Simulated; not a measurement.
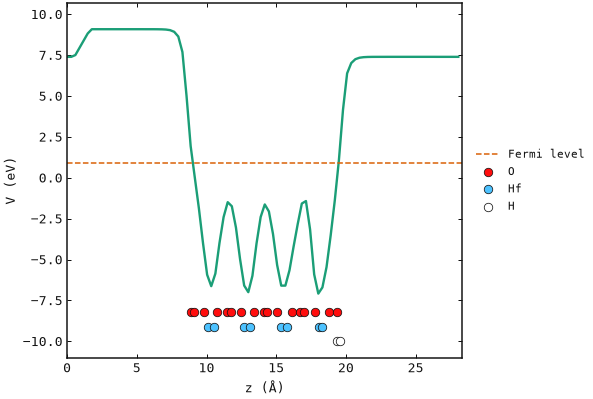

Plane-averaged electrostatic potential energy of an electron across the slab; circles at the bottom mark the heights of the atoms (positions after relaxation).

Structure: a (001) slab cut from HfO2 (P2_1/c), of composition Hf8H2O17 (not the bulk's), ended by O planes, 27 atoms in the cell.

Method: DFT PBE+D3(BJ), scalar-relativistic, plane waves, PAW, no spin polarisation, 3×3×1 k mesh, 420 eV cutoff, Gaussian smearing of 0.05 eV.

Read off the work function of each face.

Answer. The work function is 6.51 eV at the right face and 8.20 eV at the left.

Do the two faces differ, and what does that say about the slab's dipole?

Answer. The vacuum level is 1.69 eV higher at the left than at the right, so the slab carries a dipole along its normal; the ramp in the vacuum, at or near the edge of the plot, is the dipole correction that keeps each side flat.

Spin-orbit coupling is left out, which matters for Hf.

Cost: the PBE+D3(BJ) relaxation behind this (27 atoms in its input) needed 27 min on 4 threads of Intel Xeon Platinum 8375C (Ice Lake), with a peak memory of 3 GiB. The host was shared, so the time is rough. The program was a development build.
